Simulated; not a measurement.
Single-point calculation, with input and output: Cu

The run: single-point calculation of Cu (P6₃/mmc, 8 atoms in the cell). Method and program: DFT r2SCAN, scalar-relativistic, plane waves, PAW, no spin polarisation.

The structure derives from a Materials Project entry. It belongs to a series of runs on one base structure; here: the relaxed cell repeated 4 times. Figures and captions count atoms from 1; the log counts them from 0 in places.

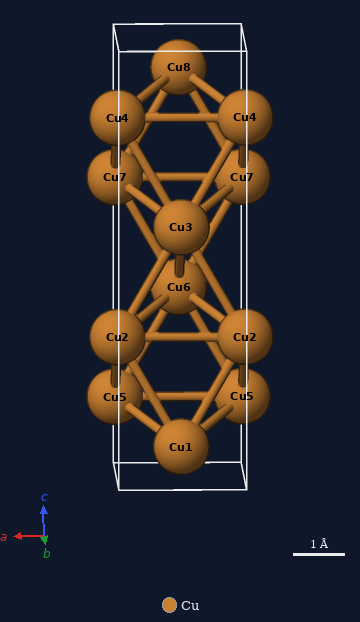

The structure as given in the input (ball-and-stick view of the cell of the calculation, seen at an oblique angle; atoms are numbered from 1 in the order of the input). An atom can appear more than once, as a periodic image. Near neighbours in the periodic cell (some may lie outside the picture): Cu has 12 Cu at 2.53 Å.

Summary

- outcome: converged
- space group (tolerance 0.01 Å): P6₃/mmc (194)
- electrons treated: 152
- free energy: −53049.8399 eV
- Fermi energy: 17.228 eV
- gap on the k-point mesh: none (metallic)
- pressure: −0.03 GPa
- largest force (length of the vector): 0.002 eV/Å
- hardware: 2 threads of Arm Neoverse V1, 24 GiB of memory available, shared host
- wall time: 3 min (CPU time 6 min)
- peak memory: 2.5 GiB

Input file
```yaml
crystal:
  lattice:
    - [1.2652513599, -2.1914796396, 0.0]
    - [0.0, 0.0, -4.1298555612]
    - [7.5915081592, 4.3829592793, 0.0]
  atoms:
    - { symbol: Cu, position: [0.5, 0.75, 0.0833333333] }
    - { symbol: Cu, position: [0.0, 0.75, 0.3333333333] }
    - { symbol: Cu, position: [0.5, 0.75, 0.5833333333] }
    - { symbol: Cu, position: [0.0, 0.75, 0.8333333333] }
    - { symbol: Cu, position: [0.0, 0.25, 0.1666666667] }
    - { symbol: Cu, position: [0.5, 0.25, 0.4166666667] }
    - { symbol: Cu, position: [0.0, 0.25, 0.6666666667] }
    - { symbol: Cu, position: [0.5, 0.25, 0.9166666667] }
basis:
  ecutwfc: 500
kpoints:
  mp_grid: { grid: [23, 14, 7] }
hamiltonian:
  xc: r2scan
scf:
  occupations: { method: gaussian, width: 0.15 }
output:
  forces: true
  stress: true
  eigenvalues: true
```

Run as:
```bash
dft run input.yaml --threads 2 --pin off --max-ram 5120MiB --backend cpu --events-out ev --progress --plain --runs-dir out
```

Log
```
Engine: dft, aarch64-unknown-linux-gnu
Pseudopotentials: kind: paw
Pseudopotential: Cu, paw, valence charge 19, recommended cutoff 500 eV (meta_gga), Cu.paw
Functional definition: r2SCAN
  parameter k0 = 0.174
  parameter k1 = 0.065
  parameter a1 = 4.9479
  exchange = r2scan_x(k0 = k0, k1 = k1, a1 = a1)
  correlation = r2scan_c
Crystal: 8 atoms, lattice volume = 91.609 Å³
Basis set: ecut = 500 eV, 2321 PW (Γ), exchange–correlation on 80×128×256 points (64 copies of the dense FFT grid, shifted against one another)
Bands: 92, of which v1, the nominal top of the filled ones, is band 76 counted from 1 (75 counted from 0)
Symmetry: 32 space group operations
Space group: P63/mmc (ITA 194), of the structure as read, at distance tolerance 4.5e-5 Å
k-points: 384 of 2254
Non-local potential: Cu, projectors of the file, l = 0: 3, l = 1: 2, l = 2: 3, l = 3: 1
PAW form: soft (Blöchl's): semilocal exchange-correlation on the pseudo side does not see the compensation charge
PAW frozen core: Cu, regenerated for the run's functional (the file was generated under x = pbe(κ = 0.804, μ = 0.2195149727645171), c = pbe(β = 0.06672455060314922))
PAW one-centre angular grid: Cu, 590 points (default); XC on 160 Gauss nodes
Initial density: superposition of atomic densities (neutral atoms: chi_scale 0, normalization atom), corrected by the library's trained network
Initial wavefunctions: pseudopotential atomic-orbital guess
Functional: x = r2scan, c = r2scan; τ floored in thin density (d = 2e-4 eV/Å³)
SCF iter   1: F=—  HF=-53049.980963 eV  |F-HF|=—  |Δ(HF+E_count)|=         —  Δρ=3.98e-2  dr2=7.92e-1  dr2_τ=5.76e-3  ethr=1.77e-3  ⟨swp⟩=4.9  Hψ=113670  notcnv=0  defer=506
preconditioner: auto → Kerker (q_TF=auto, 2.969 Å⁻¹)  [metal: Δε(μ)=0.003 eV  Ē_g=11.366 eV  σ=0.150 eV  W_gap=0.01  n_scr=36 (ndim 8)  ℏωp=36.4 eV  f_vac=0.000  D(μ)=2.53/eV (n_scr^D=16)]
SCF iter   2: F=—  HF=-53049.896677 eV  |F-HF|=—  |Δ(HF+E_count)|=   8.43e-2  Δρ=1.09e-2  dr2=3.76e-2  dr2_τ=9.36e-3  ethr=5.21e-4  ⟨swp⟩=2.0  Hψ=59240  notcnv=0  defer=3478
SCF iter   3: F=—  HF=-53049.852045 eV  |F-HF|=—  |Δ(HF+E_count)|=   4.46e-2  Δρ=9.34e-3  dr2=5.30e-2  dr2_τ=3.38e-4  ethr=2.48e-5  ⟨swp⟩=2.0  Hψ=63707  notcnv=0  defer=3478
SCF iter   4: F=—  HF=-53049.838918 eV  |F-HF|=—  |Δ(HF+E_count)|=   1.31e-2  Δρ=1.55e-3  dr2=1.85e-3  dr2_τ=1.07e-4  ethr=2.48e-5  ⟨swp⟩=1.2  Hψ=40618  notcnv=0  defer=3473
SCF iter   5: F=—  HF=-53049.840035 eV  |F-HF|=—  |Δ(HF+E_count)|=   1.12e-3  Δρ=6.94e-4  dr2=3.74e-4  dr2_τ=5.77e-6  ethr=1.22e-6  ⟨swp⟩=2.0  Hψ=48633  notcnv=0  defer=3473
SCF iter   6: F=—  HF=-53049.840046 eV  |F-HF|=—  |Δ(HF+E_count)|=   1.13e-5  Δρ=1.25e-4  dr2=1.37e-5  dr2_τ=1.33e-7  ethr=2.46e-7  ⟨swp⟩=2.0  Hψ=47091  notcnv=0  defer=3473
SCF iter   7: F=—  HF=-53049.839920 eV  |F-HF|=—  |Δ(HF+E_count)|=   1.25e-4  Δρ=3.19e-5  dr2=7.09e-7  dr2_τ=7.19e-9  ethr=9.00e-9  ⟨swp⟩=2.0  Hψ=48423  notcnv=0  defer=3473
SCF iter   8: F=-53049.839921 eV  HF=-53049.839921 eV  |F-HF|=7.52e-9  |Δ(HF+E_count)|=   2.54e-7  Δρ=7.41e-6  dr2=3.31e-8  dr2_τ=1.58e-10  ethr=6.58e-11  ⟨swp⟩=8.2  Hψ=167631  notcnv=0
SCF 1 converged in 8 iterations: F = -53049.839921 eV  dr2 = 3.31e-8
  greatest PAW one-centre occupation: 1.000 electrons in one spin orbital (limit 2), on the Cu atom at site 7 (counted from 0), in its partial waves of l = 0
```

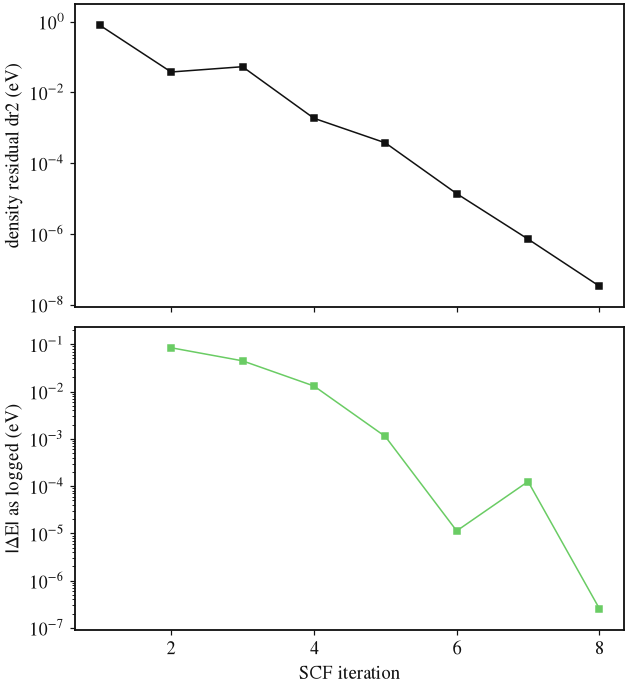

Convergence of the self-consistent field: density residual dr2 and size of the energy change against the SCF iteration. The residual falls almost steadily, with no more than small rises.

```
SCF converged after 8 iterations
Free energy (F): -53049.839921 eV
Harris-Foulkes:  -53049.839921 eV  (|F-HF|=7.52e-9)
Internal energy: -53049.811181 eV  (E = F + TS)
E sigma→0 (E₀):  -53049.825551 eV
Entropy (-TS):   -0.028739 eV (-3.592 meV/atom)
Fermi energy:    17.227609 eV
--- Per-component energies (eV) ---
  E_band       = -3000.731770
  E_kinetic    = 2400.144269
  E_local      = -32033.385732  (includes V_loc(G=0)·N_el)
  E_nonlocal   = 3163.085331
  E_hartree    = 14162.691802
  E_xc         = -671.400387
  E_vxc        = -998.896769  (∫ρ·V_xc dr)
  E_paw        = -13425.021671  (= ΣΔE_a)
  E_vpaw       = -3929.024951  (= ΣTr[D̂ρ^β])
  E_aug_tail   = 0.001204  (compensation charges beyond the density's cutoff)
  E_vtau       = 71.920903  (kinetic-family band-sum trace: ∫τ·v_τ [+ j·A + Jᵃ·Aᵃ] dr)
  E_ewald      = -26643.517135
  E_core_change = -2.408864  (= ΣΔE_core)
  E_smearing   = -0.028739  (= −TS)
  E_closure    = 0.000000  (closes the sum)
  Σ components = -53049.839921   (vs F -53049.839921, Δ=0.00e0)
--- Forces (eV/Å), atoms counted from 1 ---
  atom   1  Cu     0.00132639     0.00076579     0.00000000
  atom   2  Cu     0.00132639     0.00076579    -0.00000000
  atom   3  Cu     0.00132639     0.00076579    -0.00000000
  atom   4  Cu     0.00132639     0.00076579    -0.00000000
  atom   5  Cu    -0.00132639    -0.00076579     0.00000000
  atom   6  Cu    -0.00132639    -0.00076579     0.00000000
  atom   7  Cu    -0.00132639    -0.00076579     0.00000000
  atom   8  Cu    -0.00132639    -0.00076579    -0.00000000
  max |Σ_I F_I| component: 2.60e-18 eV/Å
--- Stress (GPa, compression-positive) ---
       -0.386401       0.150510      -0.000000
        0.150510      -0.560194      -0.000000
       -0.000000      -0.000000       0.855568
  P = ⅓ Tr σ = -0.0303 GPa (-0.303 kbar)
--- Band table (eV; the first three rows and the last of 384) ---
  k-point 0: bands = ["-99.2818", "-99.2744", "-99.2744", "-99.2657", "-99.2657", "-99.2624", "-99.2624", "-99.2604", "-55.1563", "-55.1485", "-55.1345", "-55.1345", "-55.1304", "-55.1029", "-55.1012", "-55.1012", "-55.0857", "-55.0838", "-55.0838", "-55.0716", "-55.0716", "-55.0622", "-55.0570", "-55.0568", "-55.0547", "-55.0474", "-55.0474", "-55.0421", "-55.0421", "-55.0384", "-55.0361", "-55.0318", "7.2554", "9.2921", "9.2921", "11.8055", "12.0803", "12.3341", "12.5795", "12.5946", "12.5946", "13.2692", "13.2692", "13.5321", "13.5321", "13.9716", "13.9800", "14.0217", "14.0316", "14.0316", "14.0732", "14.0734", "14.0829", "14.2562", "14.2562", "14.2979", "14.2981", "14.3425", "14.3715", "14.3715", "14.5948", "14.5965", "14.7312", "14.7312", "14.7585", "14.7585", "14.8976", "14.8976", "15.3951", "15.3968", "15.4990", "15.4990", "15.5015", "15.5443", "15.6062", "16.0603", "17.2125", "18.9295", "20.1275", "20.1275", "21.3630", "22.0615", "22.0615", "25.4550", "25.9565", "28.2659", "28.2659", "28.4275", "29.0227", "31.1538", "34.0293", "34.0293"]
  k-point 1: bands = ["-99.2817", "-99.2761", "-99.2727", "-99.2660", "-99.2656", "-99.2631", "-99.2618", "-99.2604", "-55.1558", "-55.1473", "-55.1398", "-55.1293", "-55.1289", "-55.1117", "-55.1041", "-55.0943", "-55.0908", "-55.0854", "-55.0748", "-55.0733", "-55.0684", "-55.0613", "-55.0574", "-55.0566", "-55.0559", "-55.0494", "-55.0453", "-55.0452", "-55.0394", "-55.0386", "-55.0373", "-55.0321", "7.2995", "8.7805", "9.8474", "11.8312", "12.0032", "12.3641", "12.4891", "12.5928", "12.6327", "13.0802", "13.4910", "13.5250", "13.5761", "13.9268", "13.9797", "13.9865", "14.0458", "14.0549", "14.0893", "14.0900", "14.1110", "14.1911", "14.2897", "14.3064", "14.3122", "14.3240", "14.3332", "14.4380", "14.5756", "14.5805", "14.5848", "14.5989", "14.7588", "14.9209", "14.9220", "15.0407", "15.1776", "15.3991", "15.4831", "15.4832", "15.5123", "15.5435", "15.5855", "16.3297", "16.8639", "19.3784", "19.4208", "20.9167", "21.3741", "21.8531", "22.2943", "25.1024", "25.6946", "26.7415", "28.8329", "29.4093", "29.9049", "31.2178", "33.3102", "34.8287"]
  k-point 2: bands = ["-99.2811", "-99.2777", "-99.2709", "-99.2668", "-99.2653", "-99.2638", "-99.2613", "-99.2605", "-55.1543", "-55.1445", "-55.1438", "-55.1259", "-55.1230", "-55.1216", "-55.1073", "-55.1042", "-55.0844", "-55.0810", "-55.0778", "-55.0654", "-55.0633", "-55.0593", "-55.0590", "-55.0585", "-55.0559", "-55.0514", "-55.0486", "-55.0434", "-55.0409", "-55.0393", "-55.0371", "-55.0327", "7.4313", "8.3295", "10.4200", "11.7900", "11.9061", "12.3381", "12.4230", "12.6113", "12.6331", "12.9233", "13.5478", "13.6505", "13.7449", "13.8160", "13.9106", "14.0058", "14.0991", "14.1009", "14.1112", "14.1315", "14.1374", "14.1659", "14.2452", "14.2678", "14.3019", "14.3548", "14.3915", "14.4478", "14.4511", "14.5041", "14.5133", "14.5560", "14.6301", "14.8547", "15.0801", "15.1542", "15.1819", "15.4104", "15.4291", "15.4650", "15.5230", "15.5256", "15.5412", "16.3013", "16.8229", "18.6712", "20.3910", "21.4086", "21.6860", "21.7431", "22.4666", "24.3453", "25.1681", "25.4349", "29.7480", "30.3206", "31.4081", "31.6226", "32.6797", "33.4625"]
  k-point 383: bands = ["-99.2634", "-99.2634", "-99.2633", "-99.2633", "-99.2629", "-99.2629", "-99.2628", "-99.2628", "-55.1514", "-55.1514", "-55.1500", "-55.1500", "-55.1480", "-55.1480", "-55.1464", "-55.1464", "-55.0872", "-55.0872", "-55.0825", "-55.0825", "-55.0822", "-55.0822", "-55.0783", "-55.0783", "-55.0625", "-55.0625", "-55.0617", "-55.0617", "-55.0614", "-55.0614", "-55.0607", "-55.0607", "12.1408", "12.1408", "12.2191", "12.2191", "12.2283", "12.2283", "12.3306", "12.3306", "13.2172", "13.2172", "13.2306", "13.2306", "13.2733", "13.2733", "13.2891", "13.2891", "14.1684", "14.1684", "14.2476", "14.2476", "14.3609", "14.3609", "14.4482", "14.4482", "14.7590", "14.7590", "14.8057", "14.8057", "14.9095", "14.9095", "14.9526", "14.9526", "15.4949", "15.4949", "15.5015", "15.5015", "15.5072", "15.5072", "15.5166", "15.5166", "17.5997", "17.5997", "17.6637", "17.6637", "18.2805", "18.2805", "18.4526", "18.4526", "22.9811", "22.9811", "23.5018", "23.5018", "23.6695", "23.6695", "24.3296", "24.3296", "29.5390", "29.5390", "30.5067", "30.5067"]
```

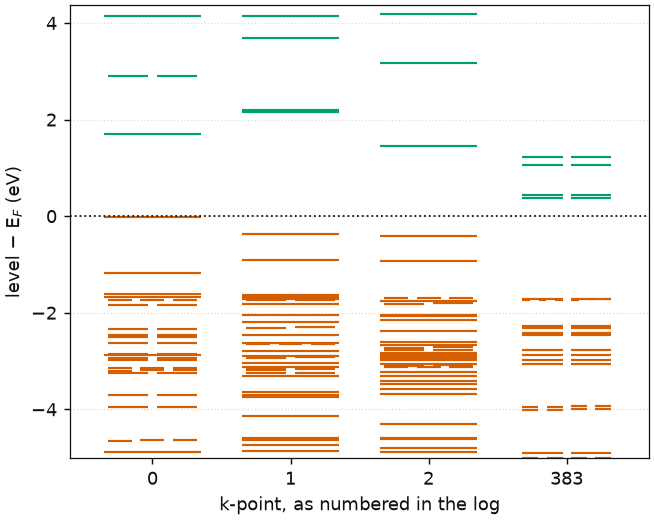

Kohn–Sham levels near the Fermi level (dotted) at the few k-points that the log prints; levels within 0.02 eV of each other stand side by side. The system is metallic on the full mesh.
